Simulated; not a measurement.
# The vacancy V_Mg in LiMgVO4 (Cmcm) at charge +1, part 2 of 2

Aim: the structure, spin and electronic states of V_Mg in LiMgVO4 (Cmcm) with charge +1. The model is a cell of 56 host atoms with 1 Mg taken out.

Plane-wave PAW DFT, PBEsol; relaxation and single points of a defect supercell at fixed charge in a uniform background.

So far: The structure; Relaxing the atoms, PBEsol.

**2. Relaxing the atoms, PBEsol (continued)**

Level of this step: plane-wave PAW DFT, PBEsol; relaxation of all atoms of a defect supercell at fixed charge in a uniform background.

Step by step:

| step | energy less that of the first step (eV) | largest force component (eV/Å) |
| --- | --- | --- |
| 1 | 0.0000 | 2.9378 |
| 2 | -0.8796 | 2.1368 |
| 3 | -1.3382 | 0.6261 |
| 4 | -1.4176 | 0.4251 |
| 5 | -1.4617 | 0.1012 |
| 6 | -1.4658 | 0.0439 |
| 7 | -1.4667 | 0.0221 |
| 8 | -1.4669 | 0.0093 |

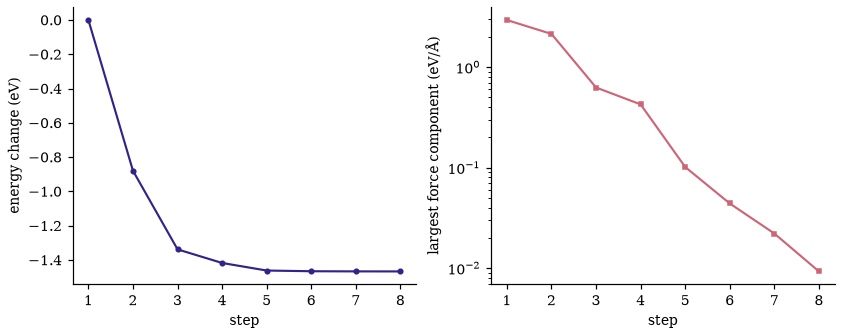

Energy and largest force along the relaxation.

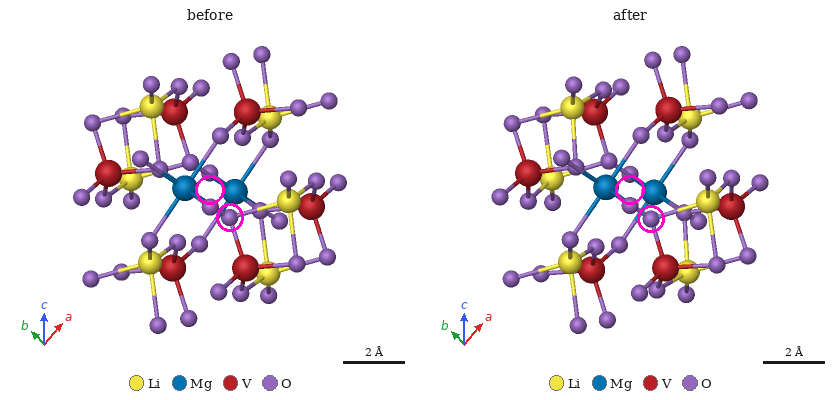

Before and after: the atoms that start within 5 Å of the centre. O33, which moves most, is ringed if it is among them. A ring with no atom in it marks the empty centre.

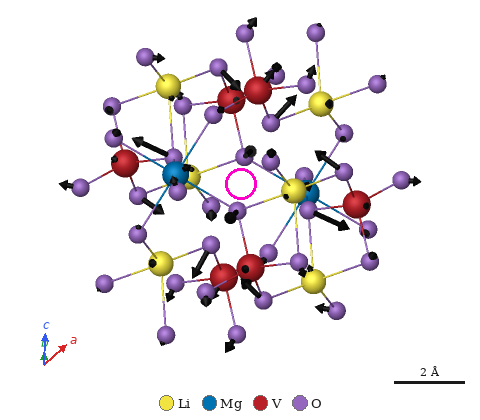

Displacements in the relaxation from the typed sites near the centre, exaggerated; the longest in the cell stands for 0.24 Å. A ring marks the centre wherever it is empty.

The atoms that moved most (Å, from the sites as typed, ahead of the random displacement):

| atom | dx | dy | dz | length |
| --- | --- | --- | --- | --- |
| O33 | -0.121 | 0.009 | -0.203 | 0.237 |
| O29 | 0.121 | -0.019 | 0.201 | 0.235 |
| O47 | 0.117 | 0.011 | -0.196 | 0.228 |
| O51 | -0.112 | -0.010 | 0.196 | 0.226 |
| O43 | 0.174 | -0.004 | -0.021 | 0.175 |
| O40 | -0.173 | -0.011 | -0.017 | 0.174 |
| O24 | 0.169 | 0.004 | 0.016 | 0.170 |
| O41 | -0.041 | -0.152 | -0.057 | 0.167 |

The largest force component ends at 0.0093 eV/Å, within the tolerance of 0.02 eV/Å. The energy fell by 1.47 eV, counted from the randomly displaced start.

The atoms nearest to the centre after the run:

| atom | distance (Å) |
| --- | --- |
| O25 | 2.220 |
| O41 | 2.224 |
| O51 | 2.342 |
| O47 | 2.342 |
| O29 | 2.349 |
| O33 | 2.352 |
| Mg9 | 3.072 |
| Mg12 | 3.073 |

**3. Single point on the relaxed structure**

The relaxed structure is kept and the sampling changed to a 2×2×2 shifted mesh. This run also reports how far each state near the gap is spread, and the spin density at the nuclei.

The sampling is now a 2×2×2 shifted mesh.

qp1_M1.point/input.yaml

```yaml
crystal:
  checkpoint: "../qp1_M1.relax_smeared.run"
  host: checkpoint
total_charge: 1
basis:
  ecutwfc: 420
  xc_grid: 2
hamiltonian:
  xc: pbesol
kpoints:
  mp_grid: { grid: [2, 2, 2], shift: [0.5, 0.5, 0.5] }
magnetization:
  spin_polarized: true
  initial_magnetization: 1
  spin_locking: { lock_magnetization: hard }
scf:
  occupations: { method: fermi_dirac, width: 0.01 }
  max_iter: 100
output:
  forces: true
  eigenvalues: true
  charged_corrections:
    epsilon: [3.63, 3.69, 3.6]
    static_epsilon: [12.15, 8.58, 7.38]
    defect_position: [0.25, 0.75, 0.75]
  eigenstates: { localisation: true }
  populations: true
  efg: {}
checkpoint:
  read: "../qp1_M1.relax_smeared.run"
  write: "../qp1_M1.point.run"
  compress: false
  write_wavefunctions: false
  write_every: 100000
```

Started as:

```sh
> dft run input.yaml --threads 4 --pin off --max-ram 7536MiB --backend cpu --events-out ev --progress --plain --runs-dir out
```

Numbers of over 12 decimals in the logs are rounded to 6 here.

What it wrote:

```text
[...]
crystal.checkpoint: the structure is that of <dir>, a `relax` run, at its step 8: its result, under pbesol at a charge of 1 e; 55 atoms read, 0 with a starting moment; crystal.structure_sha256 for this input is
[...]
Crystal: 55 atoms, lattice volume = 599.453 Å³
Basis set: ecut = 420 eV, 11639 PW (Γ), exchange–correlation on 144×120×144 points (8 copies of the dense FFT grid, shifted against one another)
Bands: 250, of which v1, the nominal top of the filled ones, is band 195 counted from 1 (194 counted from 0)
Symmetry: 1 space group operations
[...]
k-points: 4 of 8 (time reversal used)
[...]
Stability of the state it starts from, as read at its close in the collinear treatment: not read negative (Ritz values of 1 − χ₀K, real part plus size of imaginary part, from 1.1 to 1.4, by its mixing steps under no symmetry); [...]
Starting moments: Σ|m| = 1 μB on 55 of 55 sites; this step starts from the density that it was given
[...]
iter 1 solved again at ethr=2.43e-6 eV; its pass at ethr=3.10e-3 eV (dr2=9.47e-3 eV) is discarded
[...]
SCF iter  13: F=-56094.558152 eV  HF=-56094.558152 eV  |F-HF|=1.13e-8  |Δ(HF+E_count)|=   1.10e-8  Δρ=9.26e-7 (↑8.06e-7 ↓9.26e-7)  dr2=1.26e-8  dr2_m=2.28e-9  M=1.000 μB ∫|m|=3.239 μB  ethr=2.57e-11  ⟨swp⟩=2.0  Hψ=5036  notcnv=0
SCF 1 converged in 13 iterations: F = -56094.558152 eV  dr2 = 1.26e-8
[...]
SCF converged after 13 iterations
[...]
Magnetization: 1.0000 μB (195.0000 up, 194.0000 down)
Absolute magnetization: 3.2476 μB (∫|ρ↑−ρ↓|, with the PAW one-centre terms)
[...]
Per-site moments (μB) at R_I (Å): [(-0.000269406, 0.783545), (9.852719654076495e-5, 0.792096), (0.000103008, 0.792243), [... 52 left out ...]
Free energy (F): -56094.558152 eV
[...]
Internal energy: -56094.556743 eV  (E = F + TS)
E sigma→0 (E₀):  -56094.557447 eV
Entropy (-TS):   -0.001409 eV (-0.026 meV/atom)
Fermi energy:    4.664648 (↑ 4.767994, ↓ 4.664592) eV
[...]
--- Forces (eV/Å), atoms counted from 1 ---
  atom   1  Li     0.00268333    -0.00051959     0.00228217
  atom   2  Li    -0.00509494    -0.00013060    -0.00027933
  [... 1 atom left out ...]
  atom   4  Li     0.00497399    -0.00285763    -0.01158408
  [... 3 atoms left out ...]
  atom   8  Li    -0.00102968     0.00533107     0.00870316
  atom   9  Mg     0.01273778    -0.01070345    -0.02363406
  [... 2 atoms left out ...]
  atom  12  Mg    -0.01564477     0.01058570     0.02122860
  [... 12 atoms left out ...]
  atom  25  O     -0.01248018    -0.02445392     0.06348420
  [... 3 atoms left out ...]
  atom  29  O      0.00239603     0.00672430    -0.00607480
  [... 3 atoms left out ...]
  atom  33  O      0.00575967     0.00232693     0.00215301
  [... 7 atoms left out ...]
  atom  41  O      0.00585360     0.02635527    -0.05560389
  [... 5 atoms left out ...]
  atom  47  O      0.00017367    -0.02255873    -0.01931181
  [... 3 atoms left out ...]
  atom  51  O     -0.00015495     0.02240922     0.01236074
  [... 4 atoms left out ...]
  max |Σ_I F_I| component: 1.44e-5 eV/Å
--- PAW observables at the nuclei: V_zz in 10²¹ V/m², potentials from the cell's mean, atoms counted from 1 ---
  [... 6 lines on atoms farther from the defect left out ...]
  atom   4  Li V_zz =    -0.175411   η = 0.2143   by run symmetry: allowed
            electrostatic potential = -168.947397 V   contact ρ = 93.025250 e/Å³   contact ρ_s (e/Å³): all electrons -0.006550, valence -0.006507
  [... 6 lines on atoms farther from the defect left out ...]
  atom   8  Li V_zz =    -0.176433   η = 0.2102   by run symmetry: allowed
[...]
atom   9  Mg V_zz =    +0.314199   η = 0.2714   by run symmetry: allowed
[...]
atom  12  Mg V_zz =    +0.291106   η = 0.1280   by run symmetry: allowed
[...]
atom  25  O  V_zz =    +9.207263   η = 0.2552   by run symmetry: allowed
[...]
atom  29  O  V_zz =    -1.496152   η = 0.7561   by run symmetry: allowed
[...]
atom  33  O  V_zz =    -1.665611   η = 0.8554   by run symmetry: allowed
[...]
atom  41  O  V_zz =    +8.786804   η = 0.2477   by run symmetry: allowed
[...]
atom  47  O  V_zz =    -1.473485   η = 0.6137   by run symmetry: allowed
[...]
atom  51  O  V_zz =    -1.487445   η = 0.8740   by run symmetry: allowed
[...]
F Makov-Payne    = n/a  (the rows are of the electrons' constant alone; dft place-levels tells what screens the charge)
[...]
--- Band table (eV; the first three rows and the last of 8) ---
[...]
[... further k-points left out ...]
--- Löwdin populations: 55 sites ---
  site symbol       q [e]    m [muB]
     0     Li      2.2889    -0.0015
     1     Li      2.2793     0.0002
  [... 1 atom left out ...]
     3     Li      2.2819    -0.0028
  [... 3 atoms left out ...]
     7     Li      2.2821     0.0016
     8     Mg      8.3913    -0.0015
  [... 2 atoms left out ...]
    11     Mg      8.3912    -0.0008
  [... 12 atoms left out ...]
    24      O      6.5039    -0.3420
  [... 3 atoms left out ...]
    28      O      6.6961    -0.0372
  [... 3 atoms left out ...]
    32      O      6.6901     0.1042
  [... 7 atoms left out ...]
    40      O      6.5046     0.3304
  [... 5 atoms left out ...]
    46      O      6.6965     0.1006
  [... 3 atoms left out ...]
    50      O      6.6973    -0.0424
  [... 4 atoms left out ...]
  spilling = 0.005115 (of n_electrons = 389.000000)
```

Elapsed: 1.9 min, on 4 threads of Arm Neoverse V1, shared host; peak memory 3.3 GiB.

Under PBEsol at a 2×2×2 shifted mesh the largest force component on this structure is 0.09 eV/Å.

From eigenstates.tsv, first k-point; energies on the run's zero. The participation number counts the atoms that a state is spread over, of 55; bands count from 0.

| spin | band | energy (eV) | occupation | participation | largest share on | share |
| --- | --- | --- | --- | --- | --- | --- |
| down | 188 | 4.330 | 1.00 | 27.8 | O39 | 0.08 |
| down | 189 | 4.387 | 1.00 | 20.9 | O29 | 0.10 |
| down | 190 | 4.410 | 1.00 | 17.8 | O51 | 0.14 |
| down | 191 | 4.503 | 1.00 | 16.5 | O27 | 0.11 |
| down | 192 | 4.558 | 1.00 | 22.1 | O52 | 0.11 |
| down | 193 | 4.588 | 1.00 | 26.8 | O37 | 0.07 |
| down | 194 | 4.815 | 0.00 | 15.7 | O54 | 0.11 |
| down | 195 | 4.978 | 0.00 | 7.3 | O41 | 0.25 |
| down | 196 | 8.385 | 0.00 | 13.5 | V20 | 0.13 |
| down | 197 | 8.471 | 0.00 | 12.0 | V16 | 0.20 |
| down | 198 | 8.512 | 0.00 | 15.4 | V19 | 0.12 |
| up | 189 | 4.291 | 1.00 | 19.4 | O25 | 0.12 |
| up | 190 | 4.334 | 1.00 | 21.2 | O25 | 0.09 |
| up | 191 | 4.375 | 1.00 | 15.2 | O27 | 0.16 |
| up | 192 | 4.475 | 1.00 | 14.0 | O40 | 0.14 |
| up | 193 | 4.535 | 1.00 | 25.5 | O48 | 0.07 |
| up | 194 | 4.592 | 1.00 | 19.0 | O52 | 0.10 |
| up | 195 | 4.984 | 0.00 | 6.9 | O25 | 0.26 |
| up | 196 | 8.388 | 0.00 | 13.3 | V20 | 0.13 |
| up | 197 | 8.456 | 0.00 | 8.8 | V20 | 0.28 |
| up | 198 | 8.503 | 0.00 | 13.5 | V23 | 0.16 |
| up | 199 | 8.523 | 0.00 | 12.1 | V20 | 0.20 |

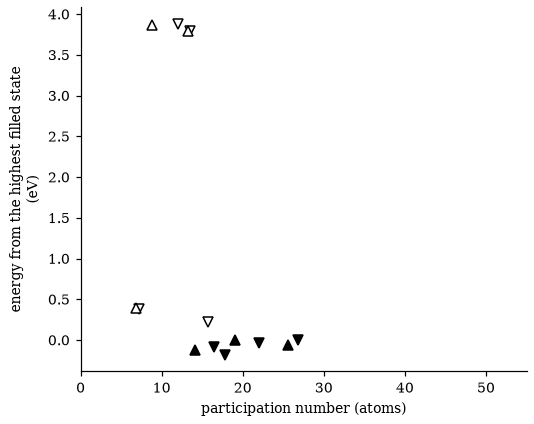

States next to the filling edge at the first k-point: energy against spread. Filled marks are occupied, open marks empty; triangles up and down are the spins.

Under PBEsol at the first k-point of a 2×2×2 shifted mesh, the highest filled state is spin up, spread over 19 of 55 atoms, and the lowest empty one, 0.22 eV above it, is spin down, spread over 16 of 55 atoms.

Löwdin populations of the atoms near the centre, and their excess over far atoms of the same element, which can also hold differences between inequivalent host sites (the log counts sites from 0):

| atom | distance from the centre (Å) | electrons | excess |
| --- | --- | --- | --- |
| O25 | 2.22 | 6.504 | -0.324 |
| O41 | 2.22 | 6.505 | -0.323 |
| O51 | 2.34 | 6.697 | -0.131 |
| O47 | 2.34 | 6.697 | -0.132 |
| O29 | 2.35 | 6.696 | -0.132 |
| O33 | 2.35 | 6.690 | -0.138 |
| Mg9 | 3.07 | 8.391 | -0.009 |
| Mg12 | 3.07 | 8.391 | -0.009 |

The largest moments in the atoms' spheres: O25 -0.26, O41 0.26, O24 0.20, O43 -0.18, O40 -0.17, O27 0.16 μB.

From the caveats of place-levels on the PBEsol run of this state at a 2×2×2 shifted mesh, each cut to its opening words:

- charge +1 (1 μB): it parts from the run at its places by a charge that spreads by about 3.2 Å along one vector (1.3 Å or more is wide), by its potential at epsilon [3.63, 3.69, [...]
- charge +1 (1 μB): its alignment with the host at atomic sites is doubtful: the mean over the far sites moves by -0.0734 eV from their farther parts to their nearer, more than [...]

**4. Outcome**

| Item | Value |
| --- | --- |
| charge | +1 |
| total moment | 1.00 μB, locked in the input |
| energy gained in the first finished relaxation of this state as set up | 1.47 eV, from the randomly displaced start |
| largest displacement from the ideal sites | 0.24 Å |
| atoms nearest to the centre | O 2.22, O 2.22, O 2.34, O 2.34, O 2.35, O 2.35 Å |
| highest filled state at the first k-point | spin up, spread over 19 of 55 atoms |
| lowest empty state at the first k-point | 0.22 eV above it, spin down, spread over 16 of 55 atoms |
| largest moment in an atom's sphere | -0.26 μB on O25; 1 other comes within a tenth of that |

At charge +1 the cell relaxes by 1.47 eV from its start (a figure that depends in part on that start) in its first finished relaxation; after the last one (PBEsol) atoms stand up to 0.24 Å from the ideal sites; at the first k-point the highest filled state is spread over 19 of 55 atoms and the lowest empty one lies 0.22 eV above it. place-levels (PBEsol) holds charge +1 at 3 μB (lowest) and 1 μB (0.00 eV over the lowest), and puts (+1/0) at 0.00 eV (with band filling) above the valence top, with a gap of 3.41 eV. The energy fell by 1.467 eV from the randomly displaced start; against the sites as typed, O33 ends farthest off, by 0.24 Å. Fixed occupations did not converge here, and a width of 0.01 eV did. Keep in mind: the images are only 8.4 Å apart; PBEsol makes the gap too small and tends to spread out bound carriers.

[Logs are printed without paths, hosts, clocks, repeated set-up lines and the standing remarks that a program may print on its own settings, such as how far it seeks lower states.]

[Hosts, paths, dates, database ids (printed as entryN), source tags and the programs' standing remarks are cut or masked in the printed files.]

[A defect's name tells the site on which it was built; relaxed atoms can leave that site.]

[For some hosts the program warned that the k-mesh of the response run may be too coarse for force constants and the static dielectric constant; such warnings are not shown here.]
